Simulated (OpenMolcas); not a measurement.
**Multiconfigurational calculation for Tc⁴⁺**

Tc⁴⁺. Computed at this level: state-averaged SS-CASPT2, IPEA shift 0.35, sigma2 shift 0.15 hartree, closed shells 4s 4p correlated, active space 3 electrons in the shell 4d, basis ANO-RCC-VQZP, DKH3 scalar Hamiltonian, spin-orbit coupling by RASSI with atomic mean-field integrals (OpenMolcas).

**Key numbers**

- outcome: converged; degenerate states are split by up to 429 cm⁻¹
- lowest level: 4d³ ⁴F₃/₂
- first excited level: 4d³ ⁴F₅/₂, 1,032 cm⁻¹
- energy of the lowest spin-free term: −4280.16133 hartree
- energy of the lowest spin-orbit level: −4280.17218 hartree
- CASPT2 correlation energy: −0.3314 hartree
- largest spread among components of a term: 429.3 cm⁻¹
- lowest reference weight: 0.945
- hardware: 1 thread of AMD EPYC (Zen 3), 192 GiB of memory available, shared host
- wall time: 25 s

**Notes**

The components of ⁴F, which symmetry makes degenerate, are split by 429 cm⁻¹ in CASPT2, and those of 4 more by over 50 cm⁻¹. This is an artefact; the levels of such states rest on averages and are uncertain by about as much. The run is of multi-state type; this report uses its single-state energies. To bear in mind: only configurations of the active space are included; spin-free states above about 33,000 cm⁻¹ are left out of the spin-orbit step.

**Input**
```
&GATEWAY
Coord
1

Tc 0.0 0.0 0.0
Basis=ANO-RCC-VQZP
Group=XYZ
NoMove
AngMom=0.0 0.0 0.0
AMFI
&SEWARD
Relativistic=R03O02
&RASSCF
FileOrb=start.orb
Symmetry=1
Spin=4
nActEl=3 0 0
Inactive=9 9
Ras2=5 0
CIRoot=10 10 1
SDav=10
CIMx=300
Iter=120 100
PrWF=0.3
OrbListing=Nothing
MaxOrb=0
Atom
>>> COPY $Project.JobIph JOB001
&RASSCF
FileOrb=start.orb
Symmetry=1
Spin=2
nActEl=3 0 0
Inactive=9 9
Ras2=5 0
CIRoot=40 40 1
SDav=40
CIMx=300
Iter=120 100
PrWF=0.3
OrbListing=Nothing
MaxOrb=0
Atom
CIOnly
>>> COPY $Project.JobIph JOB002
&RASSI
NrOfJobIphs=2 10 28
1 2 3 4 5 6 7 8 9 10
1 2 3 4 5 6 7 8 9 10 11 12 13 14 15 16 17 18 19 20 21 22 23 24 25 26 27
28
IphNames
JOB001
JOB002
EJob
SpinOrbit
DIPRint=1.0
SOCoupling=1000.0
Subsets=2
MEES
Property=10
'ANGMOM' 1 'ANGMOM' 2 'ANGMOM' 3 'MLTPL  1' 1 'MLTPL  1' 2 'MLTPL  1' 3
'AMFI' 1 'AMFI' 2 'AMFI' 3 'MLTPL  2' 6
SOProperty=3
'ANGMOM' 1 'ANGMOM' 2 'ANGMOM' 3
>>> COPY JOB001 $Project.JobIph
&CASPT2
Multistate=10 1 2 3 4 5 6 7 8 9 10
Frozen=8 6
IPEA=0.35
Sig2=0.15
MaxIter=60
WThr=0.0 0.3 0.05
PrWF=0.5
NoMix
>>> COPY JOB002 $Project.JobIph
&CASPT2
Multistate=28 1 2 3 4 5 6 7 8 9 10 11 12 13 14 15 16 17 18 19 20 21 22
23 24 25 26 27 28
Frozen=8 6
IPEA=0.35
Sig2=0.15
MaxIter=60
WThr=0.0 0.3 0.05
PrWF=0.5
NoMix
```

The file start.orb holds starting orbitals from an earlier step. A driver script formed the levels outside the program, from RASSI's spin-orbit matrix and the CASPT2 energies (for multi-state variants, the effective Hamiltonian), averaged over the components of each term or state. The log and the time are those of the CASPT2 step.

Launched with:
```bash
OMP_NUM_THREADS=1 MOLCAS_MEM=2252 MOLCAS_PROJECT=a pymolcas a.inp > a.log  # once for each step of the input, in one work folder
```

**Output (extracts)**
```
--- CASPT2 ---
Orbital specifications:
      -----------------------

      Symmetry species                           1   2
                                                ag  au
      Frozen orbitals                            8   6
      Inactive orbitals                          1   3
      Active orbitals                            5   0
      Secondary orbitals                        37  44
      Deleted orbitals                           0   0
      Number of basis functions                 51  53
Type of calculation                        MS-CASPT2
      Fock operator                              state-specific
      IPEA shift                                 0.35
      Real shift                                 0.00
      Imaginary shift                            0.00
      Sigma^2 regularizer                        0.15
      The input orbitals will be transformed to quasi-canonical
Reference energy:       -4279.8299680305
      E2 (Non-variational):      -0.3311180015
      Shift correction:           0.0000000038
      E2 (Variational):          -0.3311179977
      Total energy:           -4280.1610860282
      Residual norm:              0.0000000639
      Reference weight:           0.95063
      Contributions to the CASPT2 correlation energy
      Active & Virtual Only:         -0.0188981123
      One Inactive Excited:          -0.1504222914
      Two Inactive Excited:          -0.1617975978
Reference energy:       -4279.8299680305
      E2 (Non-variational):      -0.3306667287
      Shift correction:           0.0000000035
      E2 (Variational):          -0.3306667252
      Total energy:           -4280.1606347557
      Residual norm:              0.0000000577
      Reference weight:           0.95081
      Contributions to the CASPT2 correlation energy
      Active & Virtual Only:         -0.0188425482
      One Inactive Excited:          -0.1501619016
      Two Inactive Excited:          -0.1616622789
::    CASPT2 Root  1     Total energy:  -4280.16108603
::    CASPT2 Root  2     Total energy:  -4280.16063476
::    CASPT2 Root  3     Total energy:  -4280.16183733
::    CASPT2 Root  4     Total energy:  -4280.16035785
::    CASPT2 Root  5     Total energy:  -4280.16095146
::    CASPT2 Root  6     Total energy:  -4280.16231372
::    CASPT2 Root  7     Total energy:  -4280.16214881
::    CASPT2 Root  8     Total energy:  -4280.10972791
::    CASPT2 Root  9     Total energy:  -4280.10972793
::    CASPT2 Root 10     Total energy:  -4280.10972790
::    MS-CASPT2 Root  1     Total energy:  -4280.16310249
::    MS-CASPT2 Root  2     Total energy:  -4280.16258026
::    MS-CASPT2 Root  3     Total energy:  -4280.16174478
::    MS-CASPT2 Root  4     Total energy:  -4280.16117979
::    MS-CASPT2 Root  5     Total energy:  -4280.16072462
::    MS-CASPT2 Root  6     Total energy:  -4280.16044273
::    MS-CASPT2 Root  7     Total energy:  -4280.15963307
::    MS-CASPT2 Root  8     Total energy:  -4280.10971732
::    MS-CASPT2 Root  9     Total energy:  -4280.10970987
::    MS-CASPT2 Root 10     Total energy:  -4280.10967875
--- CASPT2 ---
Orbital specifications:
      -----------------------

      Symmetry species                           1   2
                                                ag  au
      Frozen orbitals                            8   6
      Inactive orbitals                          1   3
      Active orbitals                            5   0
      Secondary orbitals                        37  44
      Deleted orbitals                           0   0
      Number of basis functions                 51  53
Type of calculation                        MS-CASPT2
      Fock operator                              state-specific
      IPEA shift                                 0.35
      Real shift                                 0.00
      Imaginary shift                            0.00
      Sigma^2 regularizer                        0.15
      The input orbitals will be transformed to quasi-canonical
Reference energy:       -4279.7620451101
      E2 (Non-variational):      -0.3432088595
      Shift correction:           0.0000000044
      E2 (Variational):          -0.3432088551
      Total energy:           -4280.1052539652
      Residual norm:              0.0000001660
      Reference weight:           0.94716
      Contributions to the CASPT2 correlation energy
      Active & Virtual Only:         -0.0271173527
      One Inactive Excited:          -0.1532231687
      Two Inactive Excited:          -0.1628683381
Reference energy:       -4279.7620451101
      E2 (Non-variational):      -0.3432715645
      Shift correction:           0.0000000044
      E2 (Variational):          -0.3432715601
      Total energy:           -4280.1053166702
      Residual norm:              0.0000001651
      Reference weight:           0.94711
      Contributions to the CASPT2 correlation energy
      Active & Virtual Only:         -0.0271552738
      One Inactive Excited:          -0.1531823118
      Two Inactive Excited:          -0.1629339789
::    CASPT2 Root  1     Total energy:  -4280.10525397
::    CASPT2 Root  2     Total energy:  -4280.10531667
::    CASPT2 Root  3     Total energy:  -4280.10559080
::    CASPT2 Root  4     Total energy:  -4280.10527023
::    CASPT2 Root  5     Total energy:  -4280.10517750
::    CASPT2 Root  6     Total energy:  -4280.10522176
::    CASPT2 Root  7     Total energy:  -4280.10528150
::    CASPT2 Root  8     Total energy:  -4280.10537244
::    CASPT2 Root  9     Total energy:  -4280.10525007
::    CASPT2 Root 10     Total energy:  -4280.08525305
::    CASPT2 Root 11     Total energy:  -4280.08692840
::    CASPT2 Root 12     Total energy:  -4280.08673324
::    CASPT2 Root 13     Total energy:  -4280.08554258
::    CASPT2 Root 14     Total energy:  -4280.08575344
::    CASPT2 Root 15     Total energy:  -4280.08578651
::    CASPT2 Root 16     Total energy:  -4280.08613200
::    CASPT2 Root 17     Total energy:  -4280.08617975
::    CASPT2 Root 18     Total energy:  -4280.08659231
::    CASPT2 Root 19     Total energy:  -4280.08520620
::    CASPT2 Root 20     Total energy:  -4280.08543872
::    CASPT2 Root 21     Total energy:  -4280.08663985
::    CASPT2 Root 22     Total energy:  -4280.08742262
::    CASPT2 Root 23     Total energy:  -4280.08621529
::    CASPT2 Root 24     Total energy:  -4280.08256467
::    CASPT2 Root 25     Total energy:  -4280.08222188
::    CASPT2 Root 26     Total energy:  -4280.08232578
::    CASPT2 Root 27     Total energy:  -4280.08247477
::    CASPT2 Root 28     Total energy:  -4280.08235753
::    MS-CASPT2 Root  1     Total energy:  -4280.10616219
::    MS-CASPT2 Root  2     Total energy:  -4280.10595558
```

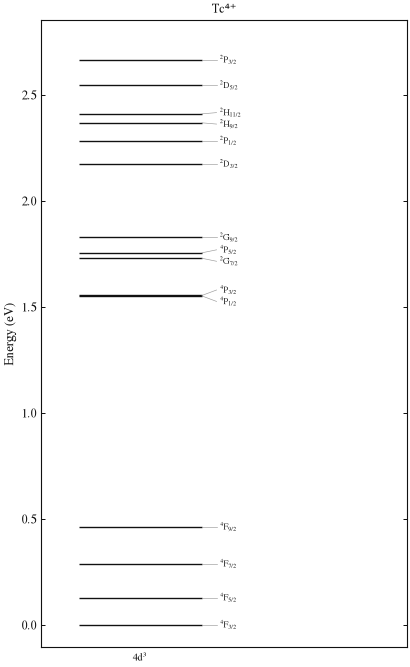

Figure 1. Level diagram of Tc⁴⁺ (technetium, Z = 43). The lowest level is 4d³ ⁴F₃/₂. The first excited level, 4d³ ⁴F₅/₂, lies at 0.128 eV. The ground term spreads over 0.462 eV in the order J = 3/2, 5/2, 7/2, 9/2, a normal multiplet. All levels drawn have even parity, so no electric dipole line joins them. The leading LS term holds 89 % of a level on average, 99 % of the ground level. The ground level has g = 0.404. Spin-orbit coupling puts the ground level 0.295 eV below the lowest spin-free term.

```tsv
Configuration	Level	E (eV)	LS purity (%)
4d³	⁴F₃/₂	0	99
4d³	⁴F₅/₂	0.1280	99
4d³	⁴F₇/₂	0.2876	99
4d³	⁴F₉/₂	0.4617	98
4d³	⁴P₁/₂	1.551	95
4d³	⁴P₃/₂	1.553	86
4d³	²G₇/₂	1.729	99
4d³	⁴P₅/₂	1.754	99
4d³	²G₉/₂	1.827	79
4d³	²D₃/₂	2.174	56
4d³	²P₁/₂	2.283	95
4d³	²H₉/₂	2.368	81
4d³	²H₁₁/₂	2.410	100
4d³	²D₅/₂	2.544	98
4d³	²P₃/₂	2.665	56
```

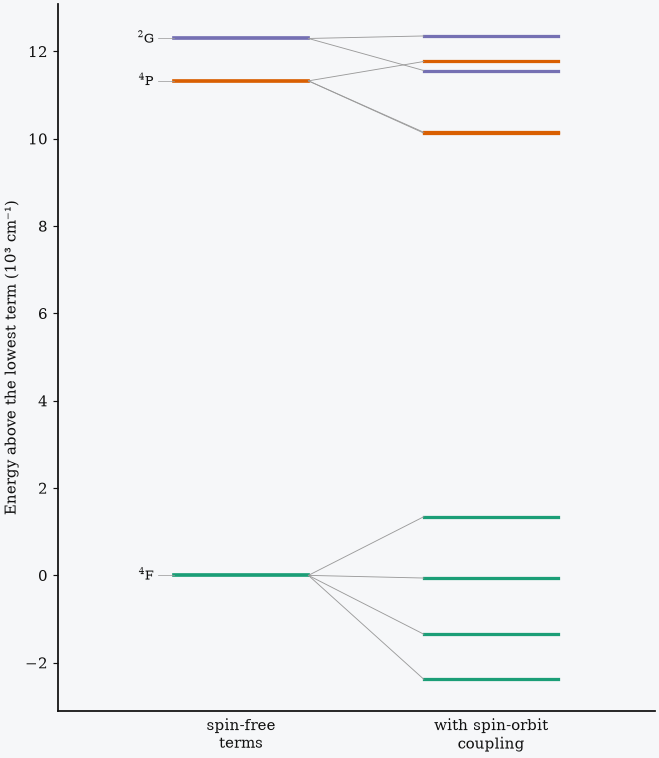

Figure 2. Terms of Tc V (Tc⁴⁺) without and with spin-orbit coupling; the J values are left off. ⁴F (at 0) splits over 3,720 cm⁻¹ into J = 3/2, 5/2, 7/2, 9/2 from the bottom up (normal); ⁴P (at 11,300 cm⁻¹) splits over 1,640 cm⁻¹ into J = 1/2, 3/2, 5/2 from the bottom up (normal); ²G (at 12,300 cm⁻¹) splits over 792 cm⁻¹ into J = 7/2, 9/2 from the bottom up (normal). The ground level lies 2,380 cm⁻¹ below the lowest term.
